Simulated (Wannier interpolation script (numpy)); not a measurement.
# Where the Berry curvature of Ni sits

Nickel (Ni) (space group Fm3̄m, No. 225), a = 3.524 Å. PBEsol with spin–orbit coupling in Quantum ESPRESSO; Wannier functions on 7 × 7 × 7 k-points give the curvature at any point between. The map shows the z component of the Berry curvature of the filled states on the plane through Γ at right angles to [0 1 1], over one repeat of the reciprocal lattice. x, y and z run along the cube edges. The majority spins point along +z; turning them round would reverse the colours.

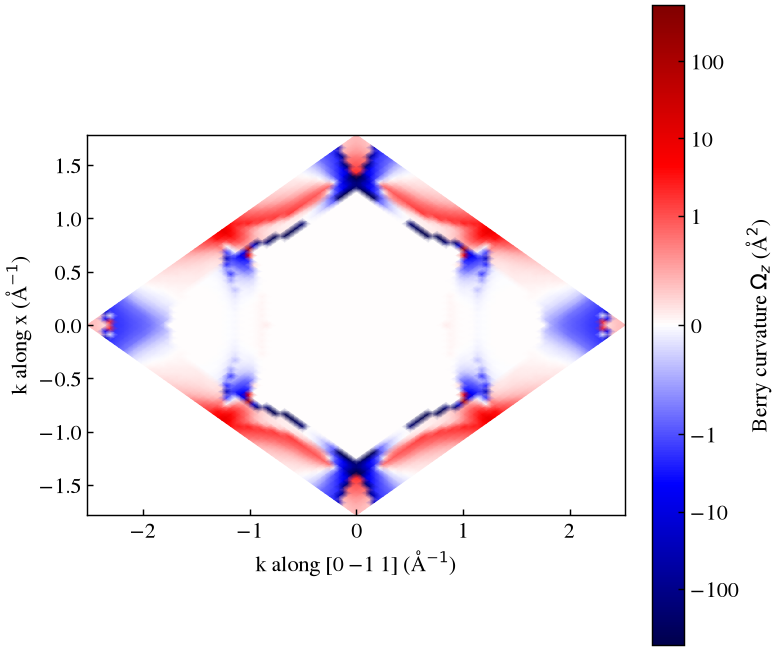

The curvature is very uneven: 0.8 % of the points hold half of its total size. Sampled on 61 × 61 points, the values run from −526 to 110 Å², and the colour scale is logarithmic away from zero. The points lie 0.051 Å⁻¹ apart; finer structure doesn't show, so thin lines can break up into dashes, and the extremes depend on the spacing. Large values arise where a filled and an empty band nearly touch. Sums over the zone, such as the Hall conductivity, therefore need dense meshes.

Values given without a source come from calculations.

Wall times in the study that this comes from, which may hold more runs than are used here (PBEsol, spin-orbit, Ni, 1 atom, cutoff 1129.3 eV), on shared hosts:

| program | run | k-mesh | hardware | wall time |
| --- | --- | --- | --- | --- |
| Quantum ESPRESSO's pw.x | SCF | 10×10×10 | 4 MPI ranks of Arm Neoverse N1 | 50 s |
| Quantum ESPRESSO's pw.x | states at fixed density | 7×7×7 | 4 MPI ranks of Arm Neoverse N1 | 2.6 min |
| Wannier interpolation script | sums over meshes up to 154×154×154 | 7×7×7 | 4 threads of Arm Neoverse N1 | 3.1 min |

Each time is that of one step. Some steps read the files of earlier runs, which need not all be listed here.
